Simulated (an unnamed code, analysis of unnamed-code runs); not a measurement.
# The vacancy V_Al in AlN (F-43m) at charge 0, part 2 of 2

How does the lattice of AlN (F-43m) respond to V_Al at charge 0, and which states lie at the filling edge? The model is a cell of 54 host atoms with 1 Al taken out.

unnamed code; plane-wave PAW DFT, PBE; relaxation and single points of a defect supercell.

So far: The starting structure; Relaxation, PBE.

## 2. Relaxation, PBE (continued)

Level of this step: plane-wave PAW DFT, PBE; relaxation of all atoms of a defect supercell; PAW set soft_1 (unnamed code).

Step by step:

| step | energy less that of the first step (eV) | largest force component (eV/Å) |
| --- | --- | --- |
| 1 | 0.0000 | 1.8226 |
| 2 | -1.7602 | 1.0070 |
| 3 | -2.3200 | 0.0390 |
| 4 | -2.3200 | 0.0395 |
| 5 | -2.3210 | 0.0044 |

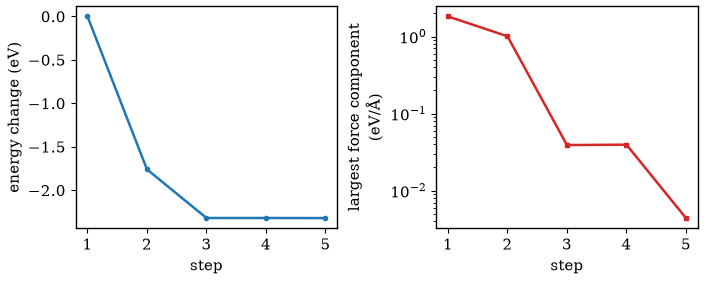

Energy and largest force along the relaxation.

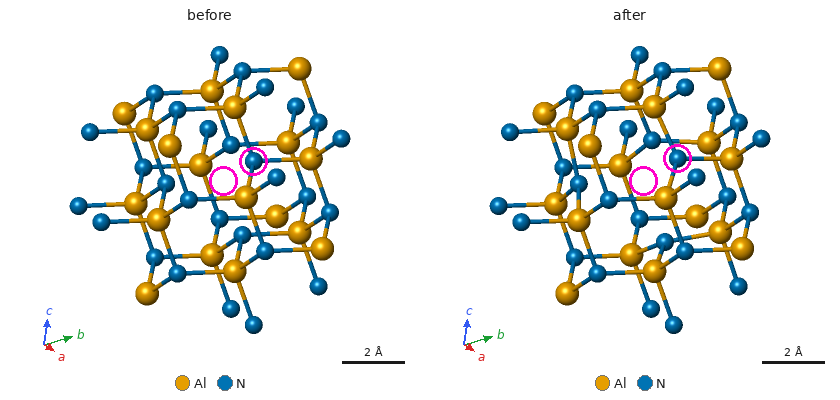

Before and after: the atoms that start within 5 Å of the centre. N35, which moves most, is ringed if it is among them. A ring with no atom in it marks the empty centre.

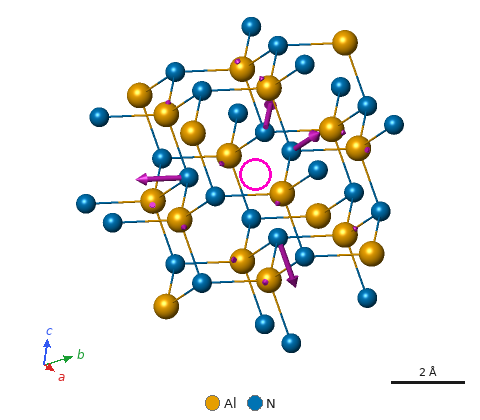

Displacements in the relaxation from the typed sites near the centre, exaggerated; the longest in the cell stands for 0.25 Å. A ring marks the centre wherever it is empty.

The atoms that moved most (Å, from the sites as typed, ahead of the random displacement):

| atom | dx | dy | dz | length |
| --- | --- | --- | --- | --- |
| N35 | 0.143 | 0.143 | 0.143 | 0.248 |
| N34 | -0.143 | -0.143 | 0.143 | 0.248 |
| N18 | 0.143 | -0.143 | -0.143 | 0.248 |
| N30 | -0.143 | 0.143 | -0.143 | 0.248 |
| Al31 | 0.008 | 0.008 | -0.023 | 0.025 |
| Al33 | -0.008 | -0.008 | -0.022 | 0.025 |
| Al52 | -0.022 | 0.008 | 0.008 | 0.025 |
| Al23 | 0.008 | -0.022 | 0.008 | 0.025 |

The largest force component ends at 0.0044 eV/Å, within the tolerance of 0.01 eV/Å. The energy fell by 2.32 eV, counted from the randomly displaced start.

Neighbours of the ideal centre at the end:

| atom | distance (Å) |
| --- | --- |
| N30 | 2.153 |
| N18 | 2.154 |
| N35 | 2.155 |
| N34 | 2.156 |
| Al25 | 3.122 |
| Al13 | 3.123 |
| Al29 | 3.123 |
| Al31 | 3.123 |
| Al17 | 3.123 |
| Al46 | 3.123 |
| Al5 | 3.124 |
| Al52 | 3.124 |
| Al33 | 3.125 |
| Al50 | 3.125 |
| Al23 | 3.125 |
| Al21 | 3.126 |

## 3. Single point on the relaxed structure

Defect states can disperse in a cell of this size, so the energy is taken again at a 2×2×2 shifted mesh, on the relaxed structure. This run also reports how far each state near the gap is spread, and the spin density at the nuclei.

The sampling is now a 2×2×2 shifted mesh.

The input, q0_M3.point/input.yaml:

```yaml
crystal:
  checkpoint: "../q0_M3.relax_smeared.run"
  host: checkpoint
basis:
  ecutwfc: 420
  xc_grid: 2
hamiltonian:
  xc: pbe
  pseudopotentials: { kind: paw, paw: { folder: soft_1 } }
kpoints:
  mp_grid: { grid: [2, 2, 2], shift: [0.5, 0.5, 0.5] }
magnetization:
  spin_polarized: true
  initial_magnetization: 3
  spin_locking: { lock_magnetization: hard }
scf:
  occupations: { method: fermi_dirac, width: 0.01 }
  max_iter: 80
output:
  forces: true
  eigenvalues: true
  charged_corrections:
    epsilon: 4.64
    static_epsilon: 8.51
    defect_position: [0.333333, 0.666667, 0.666667]
  eigenstates: { localisation: true }
  populations: true
  efg: {}
  band_densities: [{ bands: [v1, v1] }, { bands: [c1, c1] }]
  write_density: true
  write_potential: true
  volumetric_format: npy
checkpoint:
  read: "../q0_M3.relax_smeared.run"
  write: "../q0_M3.point.run"
  compress: false
  write_wavefunctions: false
  write_every: 100000
```

Run with:

```bash
dft run input.yaml --threads 4 --pin off --max-ram 7536MiB --backend cpu --events-out ev --progress --plain --runs-dir out
```

Numbers of over 12 decimals in the logs are rounded to 6 here.

The log of the run:

```text
[...]
crystal.checkpoint: the structure is that of <dir>, a `relax` run, at its step 5: its result, under pbe at a charge of 0 e; 53 atoms read, 0 with a starting moment; crystal.structure_sha256 for this input is
[...]
Crystal: 53 atoms, lattice volume = 575.972 Å³
Basis set: ecut = 420 eV, 11191 PW (Γ), exchange–correlation on 128×128×128 points (8 copies of the dense FFT grid, shifted against one another)
Bands: 161, of which v1, the nominal top of the filled ones, is band 107 counted from 1 (106 counted from 0)
Symmetry: 1 space group operations
[...]
k-points: 4 of 8 (time reversal used)
[...]
Stability of the state it starts from, as read at its close in the collinear treatment: not read negative (Ritz values of 1 − χ₀K, real part plus size of imaginary part, from 0.92 to 1.2, by its mixing steps under no symmetry); [...]
Starting moments: Σ|m| = 3 μB on 53 of 53 sites; this step starts from the density that it was given
[...]
iter 1 solved again at ethr=1.27e-4 eV; its pass at ethr=3.10e-3 eV (dr2=2.71e-1 eV) is discarded
[...]
SCF iter   9: F=-24407.415273 eV  HF=-24407.415273 eV  |F-HF|=3.93e-8  |Δ(HF+E_count)|=   4.78e-8  Δρ=1.39e-6 (↑1.39e-6 ↓1.39e-6)  dr2=4.30e-8  dr2_m=1.56e-9  M=3.000 μB ∫|m|=3.184 μB  ethr=4.69e-11  ⟨swp⟩=17.0  Hψ=8732  notcnv=0
SCF 1 converged in 9 iterations: F = -24407.415273 eV  dr2 = 4.30e-8
[...]
SCF converged after 9 iterations
[...]
Magnetization: 3.0000 μB (108.0000 up, 105.0000 down)
Absolute magnetization: 3.1879 μB (∫|ρ↑−ρ↓|, with the PAW one-centre terms)
[...]
Per-site moments (μB) at R_I (Å): [(3.03741257663739e-5, 0.786772), (0.000531236, 0.786233), (2.3894543410330346e-5, 0.786786), [... 50 left out ...]
Free energy (F): -24407.415273 eV
[...]
Internal energy: -24407.415273 eV  (E = F + TS)
E sigma→0 (E₀):  -24407.415273 eV
Fermi energy:    6.874353 (↑ 8.407309, ↓ 6.874343) eV
[...]
--- Forces (eV/Å), atoms counted from 1 ---
  atom   1  Al    -0.01408410    -0.00394463    -0.00368970
  atom   2  N      0.01263071    -0.00752522    -0.00699488
  [... 10 atoms left out ...]
  atom  13  Al     0.04524205    -0.04533505    -0.03544207
  [... 3 atoms left out ...]
  atom  17  Al     0.03051010    -0.03254254    -0.03193909
  atom  18  N     -0.09998270     0.09424217     0.09183656
  [... 6 atoms left out ...]
  atom  25  Al    -0.04564107     0.04617909    -0.03652496
  [... 3 atoms left out ...]
  atom  29  Al    -0.03217431     0.03047478    -0.03306328
  atom  30  N      0.09295511    -0.10052999     0.09282660
  atom  31  Al    -0.00464459    -0.00477067     0.08232431
  [... 2 atoms left out ...]
  atom  34  N      0.09315627     0.09502967    -0.09963492
  atom  35  N     -0.11657207    -0.11722504    -0.11614652
  [... 10 atoms left out ...]
  atom  46  Al    -0.03757643     0.04704819    -0.04624763
  [... 7 atoms left out ...]
  max |Σ_I F_I| component: 1.22e-5 eV/Å
--- PAW observables at the nuclei: V_zz in 10²¹ V/m², potentials from the cell's mean, atoms counted from 1 ---
  [... 24 lines on atoms farther from the defect left out ...]
  atom  13  Al V_zz =    -0.991383   η = 0.8503   by run symmetry: allowed
            electrostatic potential = -1230.719247 V   contact ρ = 10126.511638 e/Å³   contact ρ_s (e/Å³): all electrons -0.112900, valence -0.115902
  [... 6 lines on atoms farther from the defect left out ...]
  atom  17  Al V_zz =    -0.976589   η = 0.8726   by run symmetry: allowed
[...]
atom  18  N  V_zz =    +6.979040   η = 0.0045   by run symmetry: allowed
[...]
atom  25  Al V_zz =    -0.992285   η = 0.8510   by run symmetry: allowed
[...]
atom  29  Al V_zz =    -0.976475   η = 0.8713   by run symmetry: allowed
[...]
atom  30  N  V_zz =    +6.977306   η = 0.0046   by run symmetry: allowed
[...]
atom  31  Al V_zz =    -1.018458   η = 0.8691   by run symmetry: allowed
[...]
atom  34  N  V_zz =    +6.978307   η = 0.0047   by run symmetry: allowed
[...]
atom  35  N  V_zz =    +6.566124   η = 0.0001   by run symmetry: allowed
[...]
atom  46  Al V_zz =    -0.992975   η = 0.8529   by run symmetry: allowed
[...]
--- Band table (eV; the first three rows and the last of 8) ---
[...]
[... further k-points left out ...]
--- Löwdin populations: 53 sites ---
  site symbol       q [e]    m [muB]
     0     Al      1.9443    -0.0002
     1      N      5.9906     0.0007
  [... 10 atoms left out ...]
    12     Al      1.9405    -0.0127
  [... 3 atoms left out ...]
    16     Al      1.9411    -0.0135
    17      N      5.7838     0.6573
  [... 6 atoms left out ...]
    24     Al      1.9405    -0.0127
  [... 3 atoms left out ...]
    28     Al      1.9411    -0.0135
    29      N      5.7839     0.6571
    30     Al      1.9414    -0.0129
  [... 2 atoms left out ...]
    33      N      5.7838     0.6572
    34      N      5.7949     0.6338
  [... 10 atoms left out ...]
    45     Al      1.9405    -0.0127
  [... 7 atoms left out ...]
  spilling = 0.007294 (of n_electrons = 213.000000)
--- Band densities, each state counted as filled ---
  window                                       electrons  max residual (eV)  cut levels
  bands: [v1, v1]                    1.000000 + 1.000000             1.6e-4           2
  bands: [c1, c1]                    1.000000 + 1.000000             1.7e-4           2
```

Run time: 56 s. Hardware: 4 threads of Arm Neoverse V2, shared host; peak memory 2.2 GiB.

In the SCF lines HF is the Harris–Foulkes energy and dr2 the Hartree energy of the density residual, in eV; the loop may stop once dr2 is under the threshold and the program's other checks hold. Hψ counts applications of the Hamiltonian.

Under PBE at a 2×2×2 shifted mesh the largest force component on this structure is 0.12 eV/Å, so it isn't at rest in these settings.

From eigenstates.tsv, first k-point; energies on the run's zero. The participation number counts the atoms that a state is spread over, of 53; bands count from 0.

| spin | band | energy (eV) | occupation | participation | largest share on | share |
| --- | --- | --- | --- | --- | --- | --- |
| down | 99 | 6.093 | 1.00 | 20.6 | N49 | 0.09 |
| down | 100 | 6.110 | 1.00 | 8.3 | N34 | 0.18 |
| down | 101 | 6.125 | 1.00 | 25.4 | N35 | 0.08 |
| down | 102 | 6.125 | 1.00 | 25.4 | N32 | 0.08 |
| down | 103 | 6.260 | 1.00 | 30.8 | N35 | 0.06 |
| down | 104 | 6.260 | 1.00 | 30.8 | N35 | 0.06 |
| down | 105 | 7.572 | 0.00 | 3.0 | N35 | 0.56 |
| down | 106 | 7.795 | 0.00 | 3.8 | N30 | 0.47 |
| down | 107 | 7.795 | 0.00 | 3.8 | N18 | 0.37 |
| down | 108 | 10.889 | 0.00 | 46.6 | N10 | 0.04 |
| down | 109 | 11.007 | 0.00 | 47.1 | Al9 | 0.03 |
| up | 102 | 6.023 | 1.00 | 27.5 | N41 | 0.07 |
| up | 103 | 6.180 | 1.00 | 28.0 | N37 | 0.06 |
| up | 104 | 6.180 | 1.00 | 28.0 | N37 | 0.06 |
| up | 105 | 6.318 | 1.00 | 4.2 | N35 | 0.46 |
| up | 106 | 6.517 | 1.00 | 7.0 | N18 | 0.30 |
| up | 107 | 6.517 | 1.00 | 7.0 | N34 | 0.30 |
| up | 108 | 10.866 | 0.00 | 46.7 | N10 | 0.04 |
| up | 109 | 10.979 | 0.00 | 47.4 | N2 | 0.03 |
| up | 110 | 10.999 | 0.00 | 47.1 | Al9 | 0.03 |
| up | 111 | 10.999 | 0.00 | 47.1 | Al9 | 0.03 |
| up | 112 | 11.688 | 0.00 | 44.4 | Al11 | 0.04 |

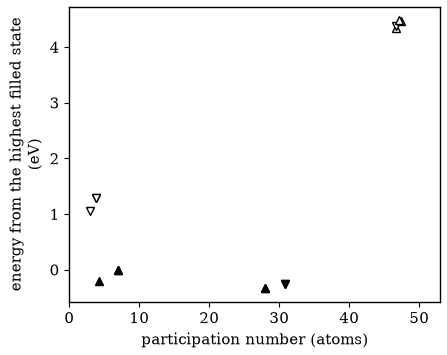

States next to the filling edge at the first k-point: energy against spread. Filled marks are occupied, open marks empty; triangles up and down are the spins.

Under PBE at the first k-point of a 2×2×2 shifted mesh, the highest filled state is spin up, spread over 7 of 53 atoms, and the lowest empty one, 1.05 eV above it, is spin down, spread over 3 of 53 atoms.

Valence electrons by atom (Löwdin), nearest atoms first, with the excess over far atoms of the same element, which can also hold differences between inequivalent host sites (the log counts sites from 0):

| atom | distance from the centre (Å) | electrons | excess |
| --- | --- | --- | --- |
| N30 | 2.15 | 5.784 | -0.199 |
| N18 | 2.15 | 5.784 | -0.199 |
| N35 | 2.15 | 5.795 | -0.188 |
| N34 | 2.16 | 5.784 | -0.199 |
| Al25 | 3.12 | 1.940 | -0.005 |
| Al13 | 3.12 | 1.940 | -0.005 |
| Al29 | 3.12 | 1.941 | -0.004 |
| Al31 | 3.12 | 1.941 | -0.004 |

The largest moments in the atoms' spheres: N18 0.44, N34 0.44, N30 0.44, N35 0.42, N32 0.07, N53 0.07 μB.

Isotropic hyperfine couplings from the contact spin densities (Fermi contact term with core polarisation, no dipolar part), the largest:

| atom | isotope | distance from the centre (Å) | contact spin density (e/Å³) | A (MHz) |
| --- | --- | --- | --- | --- |
| Al17 | 27Al | 3.12 | -0.116 | -6.7 |
| Al33 | 27Al | 3.12 | -0.116 | -6.7 |
| Al29 | 27Al | 3.12 | -0.116 | -6.7 |
| Al5 | 27Al | 3.12 | -0.113 | -6.5 |
| Al50 | 27Al | 3.12 | -0.113 | -6.5 |
| Al13 | 27Al | 3.12 | -0.113 | -6.5 |
| Al21 | 27Al | 3.13 | -0.113 | -6.5 |
| Al25 | 27Al | 3.12 | -0.113 | -6.5 |
| Al46 | 27Al | 3.12 | -0.113 | -6.5 |
| Al31 | 27Al | 3.12 | -0.112 | -6.5 |

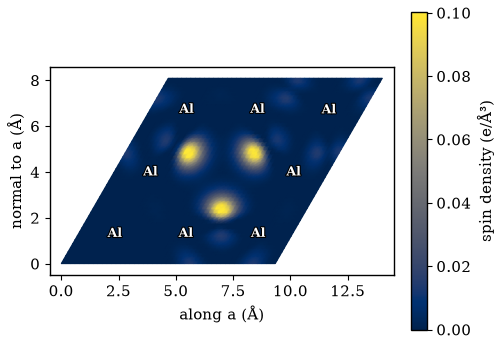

Spin density in the ac plane at fractional y = 0.667, through the centre, with atoms of Al within 0.45 Å of it.

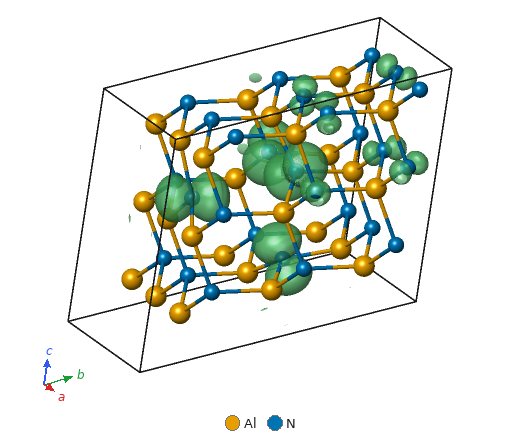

Surface of spin density = 0.046 e/Å³, which holds about 70 % of the integral of its size.

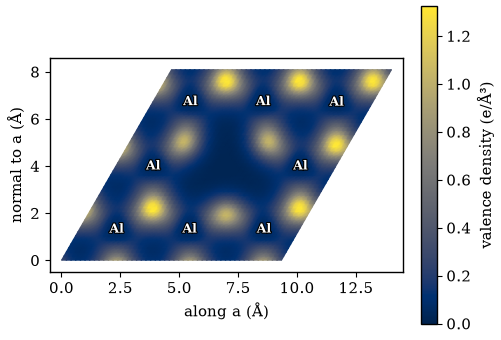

Valence density in the ac plane at fractional y = 0.667, through the centre, with atoms of Al within 0.45 Å of it. It is the smooth field of the valence electrons, not physical close to the nuclei.

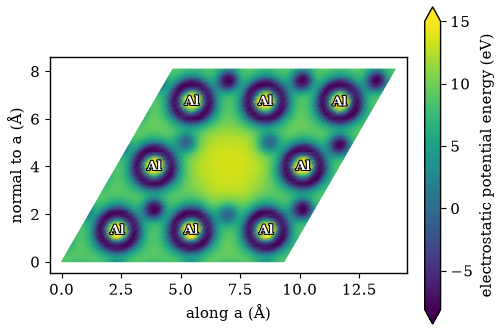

Electrostatic potential energy in the ac plane at fractional y = 0.667, through the centre, with atoms of Al within 0.45 Å of it. With pseudopotentials it is smooth inside the atoms' cores, unlike the true potential.

## 4. What came out

- charge: 0
- total moment: 3.00 μB, locked in the input
- energy gained in the first finished relaxation of this state as set up: 2.32 eV, from the randomly displaced start
- largest displacement from the ideal sites: 0.25 Å
- atoms nearest to the centre: N 2.15, N 2.15, N 2.15, N 2.16, Al 3.12, Al 3.12, Al 3.12, Al 3.12, Al 3.12, Al 3.12, Al 3.12, Al 3.12, Al 3.12, Al 3.12 Å
- highest filled state at the first k-point: spin up, spread over 7 of 53 atoms
- lowest empty state at the first k-point: 1.05 eV above it, spin down, spread over 3 of 53 atoms
- largest moment in an atom's sphere: 0.44 μB on N18; 3 others come within a tenth of that
- largest contact hyperfine coupling: -6.7 MHz (27Al, Al17)

**Reading.** At charge 0 the cell relaxes by 2.32 eV from its start (a figure that depends in part on that start) in its first finished relaxation; after the last one (PBE) atoms stand up to 0.25 Å from the ideal sites; at the first k-point the highest filled state is spread over 7 of 53 atoms and the lowest empty one lies 1.05 eV above it. place-levels (PBE) holds charge 0 at 3 μB (lowest) and 1 μB (0.08 eV over the lowest), and puts (0/−1) at 1.18 eV above the valence top, with a gap of 3.31 eV. The energy fell by 2.321 eV from the randomly displaced start; against the sites as typed, N35 ends farthest off, by 0.25 Å. What this leaves open: PBE makes the gap too small and tends to spread out bound carriers; force components of up to 0.12 eV/Å remain in a run at the final settings.

[Logs are printed without paths, hosts, clocks, repeated set-up lines and the standing remarks that a program may print on its own settings, such as how far it seeks lower states.]

[Hosts, paths, dates, database ids (printed as entryN), source tags and the programs' standing remarks are cut or masked in the printed files.]

[A defect's name tells the site on which it was built; relaxed atoms can leave that site.]

[For some hosts the program warned that the k-mesh of the response run may be too coarse for force constants and the static dielectric constant; such warnings are not shown here.]
